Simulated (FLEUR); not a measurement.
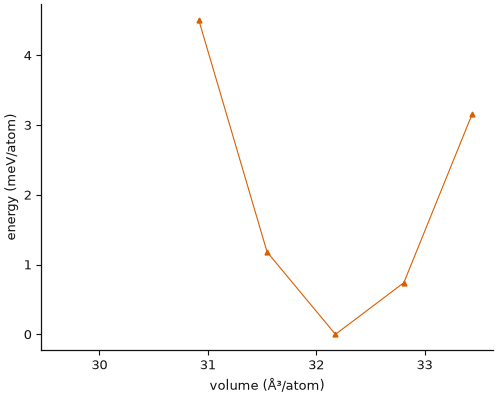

The picture above shows the energy against volume for Ho, space group Im-3m (No. 229).

The given structure:
```yaml
crystal:
  lattice:
    - [-1.99052, 1.99052, 1.99052]
    - [1.99052, -1.99052, 1.99052]
    - [1.99052, 1.99052, -1.99052]
  atoms:
    - { symbol: Ho, position: [0.00000, 0.00000, 0.00000] }
```

How it was computed, with FLEUR MaX-R8.1 (later development tree): all-electron LAPW DFT, collinear spins; energies at scaled volumes of the given cell, shape and fractions fixed, counted from the fit's minimum, third-order Birch-Murnaghan fit. Level: PBE, collinear spin.

- k mesh: 9×9×9
- occupations: Fermi–Dirac
- smearing width: 0.05 eV
- potentials: all electron
- program settings: basis FLAPW, kmax 4.1 1/bohr

The points at volume 29.65 Å³/atom and 30.29 Å³/atom are left out of the plot. What values does the calculation give there?

```csv
volume (Å³/atom),energy (meV/atom)
29.65,18.00
30.29,9.96
```

Caveats: may lie on a higher state.
